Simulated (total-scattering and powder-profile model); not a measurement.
# Peak widths in the powder pattern of CsAgF₃: size and strain

CsAgF₃ in the tetragonal space group I4/mcm; a = 6.489 Å and c = 8.520 Å. The lines were simulated for neutrons of 1.494 Å with everything equal but the crystallites: large ones, ones of 30 nm and 5 nm, and ones with a microstrain of 0.4 %. The left panel shows the shape that the simulation gives one line, without its neighbours; the right one shows the widths of all lines.

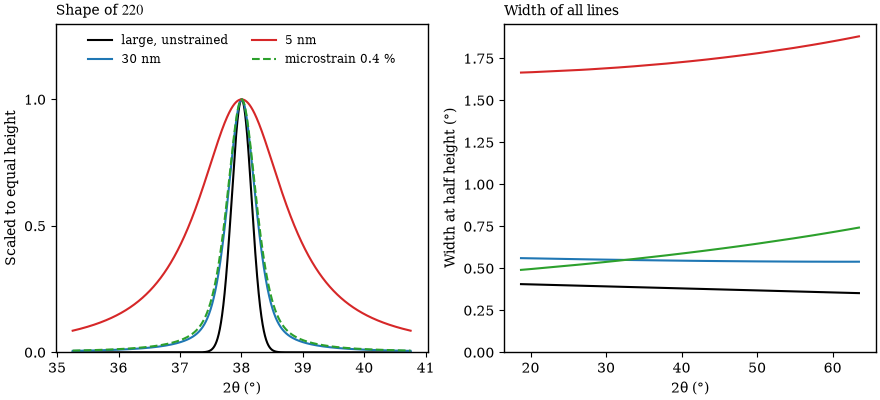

(220) at 38.0° is 0.383° wide for large, unstrained crystallites, which is the instrument's share, and 1.719° for crystallites of 5 nm. Scherrer's formula D = 0.9λ/(β cos θ), with the difference of 1.336° as β, gives 6.1 nm against the 5 nm put in; the two widths don't simply add, since the instrument's part is Gaussian and that of the size Lorentzian. Microstrain, a spread of the lattice constants, broadens lines by 4ε tan θ and so acts most at high angles (0.491° to 0.743° wide over this range at 0.4 %), while the size broadens them by 1/cos θ, nearly evenly at low angles. That difference tells the two apart.
